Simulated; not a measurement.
# Monolayer H-MoS2: surface electronic structure, part 3 of 4

How far below the vacuum do the levels of monolayer H-MoS2 lie, and where along the normal do they sit?

From the literature, measured:
- Work function, work function from secondary-electron onset: 4.47 eV (UPS, He I 21.22 eV; CVD-grown monolayer without quantum dots; CVD monolayer transferred with PMMA; substrate, doping and residues may shift the work function). “All‐Inorganic Perovskite Quantum Dot‐Monolayer MoS2 Mixed‐Dimensional van der Waals Heterostructure for Ultrasensitive Photodetector”, 2018, pmc:6299711.
- Work function, monolayer MoS2: 4.45 eV (ultraviolet photoelectron spectroscopy; CVD-grown monolayer film; CVD-grown film on a substrate; unintentional doping may shift the work function). “Fabrication of Large-Area Molybdenum Disulfide Device Arrays Using Graphene/Ti Contacts”, 2021, pmc:8348625.
- Core-level shift, Mo 3d shift to higher binding energy relative to elemental Mo evaporated on graphene/Ir(111): 0.95 eV (synchrotron XPS; MBE-grown monolayer islands on graphene/Ir(111), prepared in situ; Shift relative to elemental Mo evaporated on graphene/Ir(111), not bulk Mo; includes final-state and substrate effects). “Narrow photoluminescence peak of epitaxial MoS2 on graphene/Ir(111)”, 2018, arxiv:1809.01886.

DFT, LDA, plane-wave PAW, default files, scalar-relativistic.

So far, ionisation potential, upper face (eV): step 3 (relaxing the atoms) 6.08.

## 4. Bands by layer

The main run: bands along the zone's path, the projected DOS and the planar potential.

File input.yaml:

```yaml
crystal:
  lattice:
    - [3.1840155182, 0.0, 0.0]
    - [-1.5920077591, 2.7574383248, 0.0]
    - [0.0, 0.0, 18.1032847681]
  atoms:
    - { symbol: S, position: [0.3333333333, 0.6666666667, 0.5842778024] }
    - { symbol: Mo, position: [0.0, 0.0, 0.5000064516] }
    - { symbol: S, position: [0.3333333333, 0.6666666667, 0.415734532] }
kpoints:
  mp_grid: { grid: [12, 12, 1] }
scf:
  occupations: { method: fermi_dirac, width: 0.02 }
  n_extra_bands: 8
hamiltonian:
  xc: lda
  pseudopotentials: { kind: paw }
output:
  forces: true
  write_potential: true
  volumetric_format: []
  efg: { contact_densities: true }
  dos:
    projected: true
    de: 0.05
    e_range: [-30, 12]
    method: { smearing: { sigma: 0.12, scheme: gaussian } }
  eigenstates:
    kpoints:
      - [0.33333333, 0.33333333, 0.0]
      - [0.31666667, 0.31666667, 0.0]
      - [0.3, 0.3, 0.0]
      - [0.28333333, 0.28333333, 0.0]
      - [0.26666667, 0.26666667, 0.0]
      - [0.25, 0.25, 0.0]
      # [... 40 more points ...]
      - [0.36666667, 0.26666667, 0.0]
      - [0.35, 0.3, 0.0]
    e_range: [-8.0, 6.0]
    unfold:
      supercell_matrix: [[1, 0, 0], [0, 1, 0], [0, 0, 1]]
      layers:
        axis: 3
        edges: [0.193335, 0.435722, 0.457154, 0.542846, 0.564278, 0.806665]
```

Started as:

```bash
dft run input.yaml --threads 2 --pin off --max-ram 4096MiB --backend cpu --events-out ev --progress --plain --runs-dir out
```

Numbers of over 12 decimals in the logs are rounded to 6 here.

The log of the run:

```text
Warning: the atoms were moved onto the symmetric positions of the space group found under crystal.symmetry.tolerance 1.0e-5 (fractional; no operation is sought that the atoms, as they stand in a round, miss by more than twice it, and no atom is moved by as much as it), and the run uses the moved positions. Before a round's move an operation carried an atom to 6.86e-6 Å from where it should land, the largest such dist [...]
[...]
Crystal: 3 atoms, lattice volume = 158.942 Å³
Basis set: ecut = 420 eV, 3121 PW (Γ)
Bands: 21, of which v1, the nominal top of the filled ones, is band 13 counted from 1 (12 counted from 0)
Symmetry: 12 space group operations
[...]
k-points: 19 of 144 (time reversal used)
[...]
SCF iter   1: F=—  HF=-6584.739375 eV  |F-HF|=—  |Δ(HF+E_count)|=         —  Δρ=4.83e-3  dr2=3.77e-2  ethr=1.77e-3  ⟨swp⟩=9.7  Hψ=2776  notcnv=0  defer=1
[...]
SCF iter   7: F=-6584.738466 eV  HF=-6584.738466 eV  |F-HF|=1.74e-8  |Δ(HF+E_count)|=   1.14e-7  Δρ=4.11e-6  dr2=3.08e-8  ethr=3.85e-10  ⟨swp⟩=19.4  Hψ=3633  notcnv=0
SCF 1 converged in 7 iterations: F = -6584.738466 eV  dr2 = 3.08e-8
[...]
SCF converged after 7 iterations
Free energy (F): -6584.738466 eV
[...]
Internal energy: -6584.738466 eV  (E = F + TS)
E sigma→0 (E₀):  -6584.738466 eV
Fermi energy:    0.082904 eV
[...]
--- Forces (eV/Å), atoms counted from 1 ---
  atom   1  S     -0.00000000     0.00000000     0.10452280
  atom   2  Mo     0.00000000     0.00000000     0.00000000
  atom   3  S     -0.00000000     0.00000000    -0.10452280
  max |Σ_I F_I| component: 7.86e-17 eV/Å
[...]
atom   1  S  V_zz =    -6.424643   η = 0.0000   by run symmetry: allowed
            electrostatic potential = -1625.276677 V   contact ρ = 19607.467490 e/Å³
  atom   2  Mo V_zz =    -8.717872   η = 0.0000   by run symmetry: allowed
            electrostatic potential = -6339.749576 V   contact ρ = 592712.728759 e/Å³
  atom   3  S  V_zz =    -6.424643   η = 0.0000   by run symmetry: allowed
            electrostatic potential = -1625.276677 V   contact ρ = 19607.467490 e/Å³
--- Band table (eV; the first three rows and the last of 19) ---
  k-point 0: bands = [... 9 lower, -2.4042, -2.3983, -2.3983, -0.6163, 2.0298, 2.0298, 2.3884, 2.3884, ... 4 higher]
  k-point 1: bands = [... 9 lower, -3.0440, -2.5613, -1.8984, -0.6778, 1.8898, 2.1031, 2.2197, 2.2647, ... 4 higher]
  k-point 2: bands = [... 9 lower, -3.1459, -2.9458, -1.7432, -0.9456, 1.6641, 1.8297, 1.9740, 2.6606, ... 4 higher]
  k-point 18: bands = [... 9 lower, -4.3161, -3.5902, -2.7620, -0.8201, 0.7911, 2.4322, 2.8959, 4.1974, ... 4 higher]
```

Run time: 6.9 s. Hardware: 2 threads of Intel Xeon 6975P-C (Granite Rapids), shared host; peak memory 0.49 GiB; 13 s of CPU time.

This step gave:

| Quantity | Value |
| --- | --- |
| free energy | -6584.7385 eV |
| Fermi energy | 0.08290 eV |
| symmetry operations | 12 |
| share of occupied states in no projected shell | 0.0113 of the occupied states in the window |
| ionisation potential, upper face | 6.08 eV |
| upper vacuum level less the lowest empty level (Kohn–Sham affinity) | 4.673 eV |
| ionisation potential, lower face | 6.08 eV |

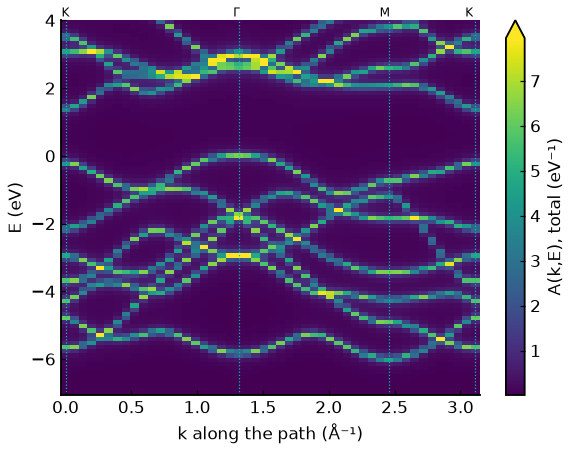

A(k,E), total over k along the path and E. Zero: valence-band maximum.

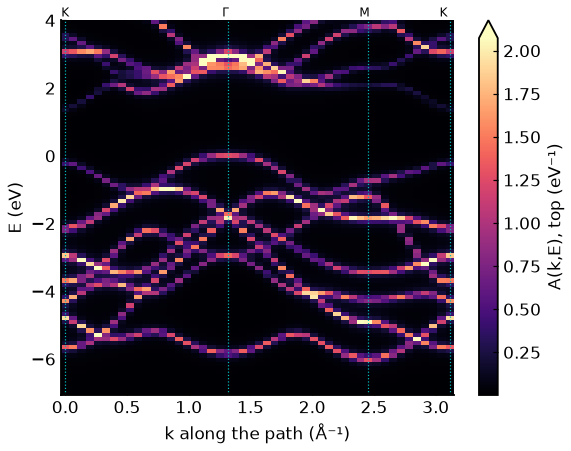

A(k,E), top over k along the path and E. Zero: valence-band maximum.

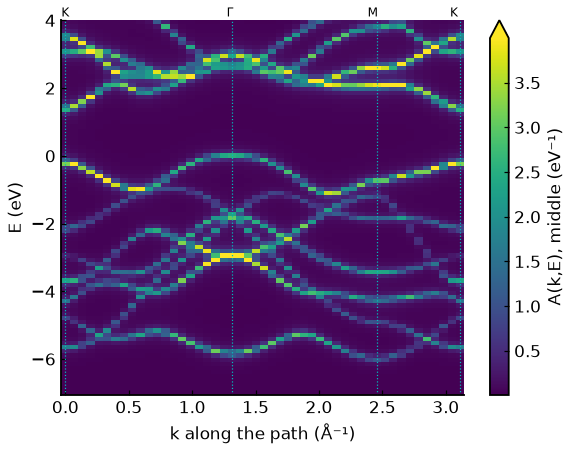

A(k,E), middle over k along the path and E. Zero: valence-band maximum.

Peaks of A(k,E) at the labelled points: for each region the eleven nearest the zero at most, each over 6 % of that point's highest, and the highest may be left out; weight and spread sum the levels within three half widths or 0.3 eV, so near peaks share levels. Peaks of the spectral function, the first 40 of 75 rows:

```csv
point,weight on,E (eV),A (1/eV),weight near the peak,rms spread of levels (eV)
K,total,-5.66,6.328,1,0
K,total,-4.78,6.369,1,0
K,total,-4.28,6.485,1,0
K,total,-3.7,6.468,1,0
K,total,-2.98,6.323,1,0
K,total,-2.14,6.35,1,0
K,total,-0.2,6.363,1,0
K,total,1.4,6.22,1,0
K,total,3.04,6.239,1,0
K,total,3.52,6.332,1,0
K,top,-5.66,1.483,0.234,0
K,top,-4.78,2.043,0.322,0
K,top,-4.28,1.786,0.275,0
K,top,-3.7,1.677,0.258,0
K,top,-2.98,2.449,0.389,0
K,top,-2.14,1.808,0.285,0
K,top,-0.2,0.595,0.093,0
K,top,1.4,0.277,0.044,0
K,top,3.04,1.546,0.25,0
K,top,3.52,0.684,0.106,0
K,middle,-5.66,1.895,0.3,0
K,middle,-4.78,0.843,0.13,0
K,middle,-4.28,1.7,0.262,0
K,middle,-3.7,2.651,0.413,0
K,middle,-2.98,0.452,0.068,0
K,middle,-2.14,1.913,0.302,0
K,middle,-0.2,4.791,0.754,0
K,middle,1.4,4.69,0.755,0
K,middle,3.04,2.815,0.448,0
K,middle,3.52,4.382,0.695,0
Γ,total,-5.82,6.226,1,0
Γ,total,-2.94,12.37,2,0
Γ,total,-1.78,19,3,0.003
Γ,total,0,6.393,1,0
Γ,total,2.64,12.74,2,0
Γ,total,3,12.84,2,0
Γ,top,-5.82,1.347,0.216,0
Γ,top,-2.94,1.378,0.222,0
Γ,top,-1.78,4.181,0.662,0.003
Γ,top,0,1.282,0.2,0
```

The DOS has structure finer than the step of the table below, so its rows give means over 2 eV, whole bins alone (the curve runs from -16.0 to 6.37 eV). Peaks (eV: height): total -4.0: 5.77, -3.4: 5.25, 2.1: 5.85, 2.4: 5.83; S 3p -4.0: 3.44, -3.3: 3.30, -1.7: 2.99, -1.3: 2.30; Mo 4d -3.4: 1.76, -0.9: 2.11, 2.1: 3.88, 2.4: 3.39; S 3s -12.2: 3.84, -4.0: 0.468; Mo 5p* 2.4: 0.209.

* holds the states left over by the projection beside any projected weight of its own. DOS against E, zero at the valence-band maximum; means over each step; values in states/eV/cell:

```
E (eV)  total    S 3p    Mo 4d    S 3s   Mo 5p*    Mo 5s
   -14  0.387  0.0149  0.00851   0.244  0.00337    0.116
   -12   1.61  0.0384    0.211    1.30   0.0159   0.0415
   -10      0       0        0       0        0        0
    -8      0       0        0       0        0        0
    -6   1.27   0.762    0.418  0.0274   0.0223   0.0440
    -4   2.49    1.53    0.755   0.114   0.0454   0.0430
    -2   2.32    1.58    0.637  0.0460   0.0476  0.00816
     0  0.920   0.305    0.574  0.0130   0.0215  0.00692
     2   2.40   0.788     1.45  0.0478   0.0869   0.0277
     4   1.60   0.682    0.753  0.0710   0.0922  0.00106
```

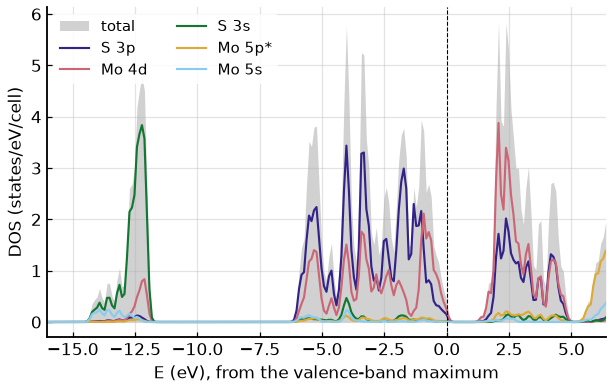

DOS, plotted against E.

This run's widths, added to any smearing of the DOS itself: Gaussian 0.1 eV, Lorentzian 0.2 eV. Intensity against binding energy, zero at the valence-band maximum; values in % of the maximum within 13 eV:

```csv
binding energy (eV),150 eV,400 eV,1486.7 eV,5414.7 eV
-1,1.32,1.45,0.830,0.326
0,11.6,15.1,8.87,3.27
1,73.4,79.9,44.9,16.7
2,64.8,58.7,31.4,12.5
3,56.2,56.5,30.9,11.3
4,95.1,88.0,50.8,25.1
5,46.5,43.6,23.7,9.57
6,19.3,17.6,9.70,4.40
7,1.66,1.59,0.931,0.456
8,0.866,0.839,0.539,0.324
9,0.692,0.679,0.502,0.376
10,0.831,0.828,0.712,0.632
11,1.90,1.93,1.85,1.80
12,55.5,58.4,57.7,56.6
13,26.0,24.9,26.3,28.3
14,9.73,9.07,10.1,11.9
15,0.806,0.781,0.786,0.828
16,0.375,0.367,0.349,0.347
```

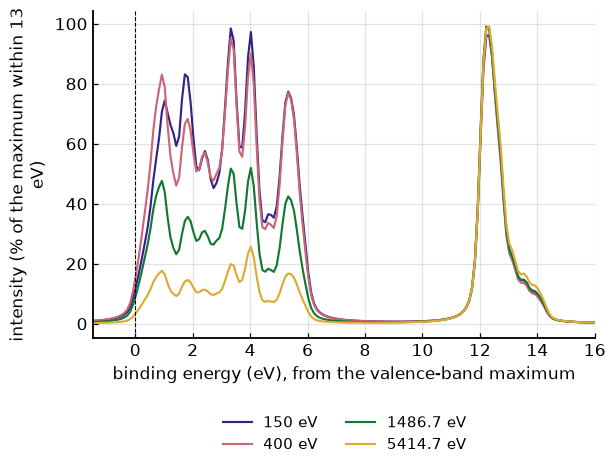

Intensity against binding energy.

Maxima picked by a test of local sharpness, so broad peaks and shoulders can be missing; peaks within 0.45 eV of a curve's cut are left out. Valence peaks, by row:

```csv
photon energy (eV),binding energy (eV),height (% of the maximum within 13 eV),main shell,its share (%)
150,12.25,97.16,S 3s,86.08
150,5.301,77.43,S 3p,70.27
150,4.651,36.91,S 3p,74.4
150,4.001,97.65,S 3p,70.23
150,3.351,100,S 3p,72.19
150,2.451,57.58,S 3p,71.68
150,1.751,84.04,S 3p,82.79
150,1.001,74.71,S 3p,63.83
400,12.25,100,S 3s,76.33
400,5.301,77.02,Mo 4d,55.18
400,4.651,33.9,S 3p,48.65
400,4.001,90.3,S 3p,45.6
400,3.351,96.54,Mo 4d,52.58
400,2.401,57.33,Mo 4d,55.89
400,1.801,68.58,S 3p,59.74
400,0.9508,83.59,Mo 4d,67.19
1487,12.25,100,S 3s,85.25
1487,5.351,42.45,Mo 4d,62.72
1487,4.651,18.47,Mo 4d,54.32
1487,4.001,52.12,Mo 4d,49.31
1487,3.351,52.55,Mo 4d,60.48
1487,2.401,31.17,Mo 4d,64.38
1487,1.801,35.65,S 3p,47.63
1487,0.9508,47.64,Mo 4d,73.82
5415,12.3,100,S 3s,94.51
5415,5.351,16.78,Mo 4d,53.7
5415,4.651,7.63,Mo 4d,44.52
5415,4.001,25.8,S 3s,35.58
5415,3.351,20.2,Mo 4d,53.29
5415,2.401,11.44,Mo 4d,59.39
5415,1.801,14.62,S 3p,40.18
5415,0.9508,17.7,Mo 4d,67.3
```

From the valence-band maximum. Planar mean, electrostatic potential against z:

```
z (Å)  planar mean, electrostatic potential (eV)
    0                                       6.08
    1                                       6.08
    2                                       6.08
    3                                       6.08
    4                                       6.08
    5                                       6.06
    6                                       5.64
    7                                      -2.93
    8                                      -7.15
    9                                      -18.2
   10                                      -6.73
   11                                      -4.68
   12                                       5.48
   13                                       6.05
   14                                       6.08
   15                                       6.08
   16                                       6.08
   17                                       6.08
```

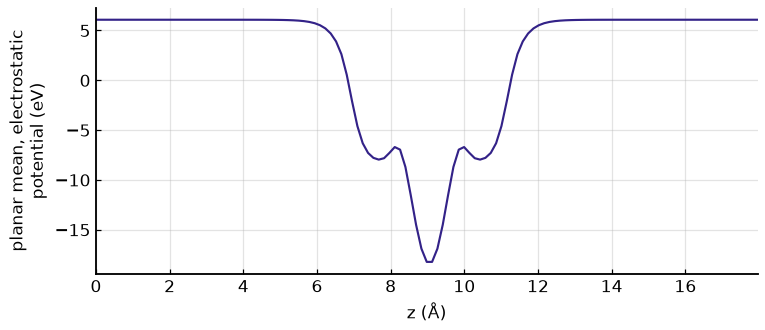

Planar mean, electrostatic potential against z.

The intensity has structure finer than the step of the table below, so its rows give means over 1 eV, whole bins alone (the curve runs from -16.0 to 1.47 eV). Peaks (eV: height): S K-beta -5.3: 77.9, -3.3: 99.1, -1.7: 100.0; S K-beta, E along x -5.3: 86.0, -3.3: 110; S K-beta, E along y -5.3: 86.0, -3.3: 110; S K-beta, E along z -5.3: 61.6, -4.0: 124, -1.6: 146; S L2,3 -12.2: 98.7.

Shapes are the site's partial DOS without matrix elements, which overweights lines from ligand s bands. Table of intensity by emission energy less the core level's binding energy, zero at the valence-band maximum; means over each step; values in % of the unpolarised maximum:

```csv
emission energy less the core level's binding energy (eV),S K-beta,"S K-beta, E along x","S K-beta, E along y","S K-beta, E along z","S L2,3",Mo L-beta2
-15,0.515,0.465,0.465,0.614,0.233,3.87
-14,1.28,1.04,1.04,1.76,7.34,7.34
-13,2.95,2.57,2.57,3.69,32.0,16.5
-12,2.63,2.29,2.29,3.33,49.6,21.1
-11,1.11,1.07,1.07,1.18,0.501,11.4
-10,1.25,1.26,1.26,1.23,0.139,7.75
-9,1.77,1.82,1.82,1.66,0.0700,8.28
-8,2.93,3.09,3.09,2.62,0.0459,11.7
-7,6.78,7.43,7.43,5.48,0.0420,21.5
-6,37.8,42.9,42.9,27.5,0.836,48.4
-5,68.0,76.1,76.1,51.7,1.37,74.5
-4,85.3,77.5,77.5,101,5.06,90.6
-3,83.6,94.0,94.0,62.7,1.15,98.1
-2,87.7,78.2,78.2,107,1.82,89.9
-1,70.8,51.2,51.2,110,1.20,88.8
0,18.7,13.5,13.5,29.0,0.246,58.6
```

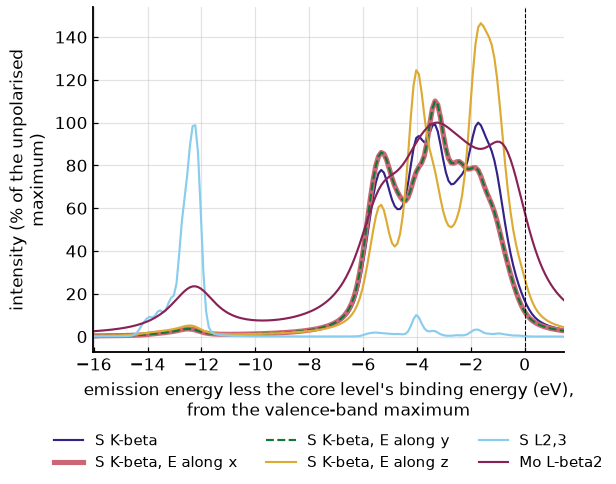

Intensity, plotted against emission energy less the core level's binding energy.

Table of broadened DOS, unweighted empty DOS by E, zero at the valence-band maximum; read off at these points:

```
E (eV)  broadened DOS, unweighted empty DOS (states/eV/cell)
  0.50                                                2.9e-5
  1.00                                                0.0145
  1.50                                                 0.448
  2.00                                                  3.36
  2.37                                                  4.55
  2.50                                                  4.34
  3.00                                                  2.63
  3.50                                                  1.75
  4.00                                                  1.68
  4.27                                                  2.03
  4.50                                                  1.57
  5.00                                                 0.202
  5.50                                                 0.231
```

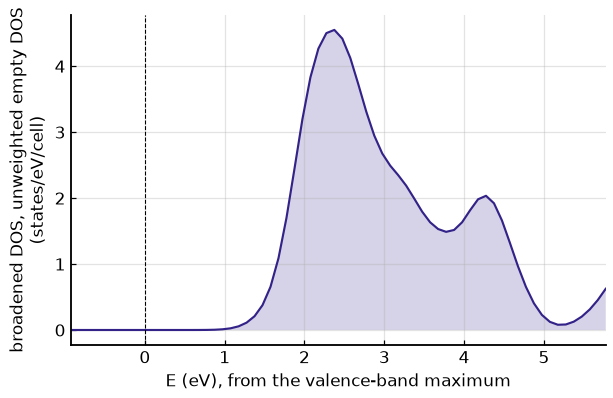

Broadened DOS, unweighted empty DOS against E.

The spectra weight each projected shell by its atomic cross section (Dirac–Hartree–Slater) and angular factor, for linear light with the analyser at 54.7° from the polarisation. Broadening, on top of any smearing of the DOS itself: a Gaussian of 0.1 eV and a Lorentzian of 0.2 eV plus 0 times the binding energy (full widths), Fermi edge at 20 K. Each atom is damped by exp[−depth/(λ cos θ)], θ = 0° from the normal, λ from the universal curve. Curves are cut 10 eV under the photon energy, above any shell that the free atom's threshold puts out of reach, or at the lower edge of the window: 16.1 eV at 150 eV, 16.1 eV at 400 eV, 16.1 eV at 1486.7 eV and 16.1 eV at 5414.7 eV. A star in tables and legends marks shells that hold the states left over by the projection (1.1 % of the filled ones), a stand-in for orbitals that the files don't project on. Dipole terms alone, which is rough above 3 keV; no background, satellites or final-state effects.

Share of each shell in the spectrum's area (%), by photon energy:

```csv
shell,150 eV,400 eV,1486.7 eV,5414.7 eV
S 3s,21.7,20.1,34.1,60.5
S 3p,55.7,33.9,21.4,11.9
Mo 5s,0.4,0.5,1.1,3.7
Mo 4d,22.2,45.4,43.2,23.5
```

Regions along c: top from 10.2 to 14.6 Å, middle from 8.3 to 9.8 Å.

States with weight above 0.08 nearest the zero at K of the zone, within the window kept, -6.0 to 4.0 eV (levels that the program groups as degenerate share a row):

```csv
E (eV),"weight, total","weight, top","weight, middle"
-5.67,1.00,0.23,0.30
-4.77,1.00,0.32,0.13
-4.28,1.00,0.28,0.26
-3.70,1.00,0.26,0.41
-2.97,1.00,0.39,0.07
-2.15,1.00,0.28,0.30
-0.20,1.00,0.09,0.75
1.41,1.00,0.04,0.76
3.05,1.00,0.25,0.45
3.51,1.00,0.11,0.69
```

States with weight above 0.08 nearest the zero at Γ of the zone, within the window kept, -6.0 to 4.0 eV (levels that the program groups as degenerate share a row):

| E (eV) | weight, total | weight, top | weight, middle |
| --- | --- | --- | --- |
| -5.83 | 1.00 | 0.22 | 0.49 |
| -2.95 | 2.00 | 0.22 | 1.27 |
| -1.79 | 1.00 | 0.31 | 0.17 |
| -1.78 | 2.00 | 0.35 | 0.87 |
| 0.00 | 1.00 | 0.20 | 0.40 |
| 2.65 | 2.00 | 0.51 | 0.69 |
| 3.00 | 2.00 | 0.60 | 0.66 |

States with weight above 0.08 nearest the zero at M of the zone, within the window kept, -6.0 to 4.0 eV (levels that the program groups as degenerate share a row):

```csv
E (eV),"weight, total","weight, top","weight, middle"
-5.99,1.00,0.28,0.24
-4.92,1.00,0.33,0.16
-4.25,1.00,0.23,0.44
-3.44,1.00,0.20,0.38
-1.86,1.00,0.32,0.23
-1.19,1.00,0.31,0.18
-0.75,1.00,0.16,0.52
2.06,1.00,0.04,0.87
2.61,1.00,0.07,0.76
3.78,1.00,0.19,0.44
```

The largest force component on a free atom is 0.105 eV/Å. The relaxation held a dispersion term that this run leaves out, so the two needn't agree; the term doesn't enter the levels.

(Part 3 of 4 ends here.)

[Logs are printed without paths, hosts, clocks, repeated set-up lines and the standing remarks that a program may print on its own settings, such as how far it seeks lower states.]

[Hosts, paths, dates, database ids (printed as entryN), source tags and the programs' standing remarks are cut or masked in the printed files.]

[Maps of the electrostatic potential energy from the program leave out the sawtooth potential of an applied field or a dipole correction, so their vacuum need not be flat; work functions include it.]
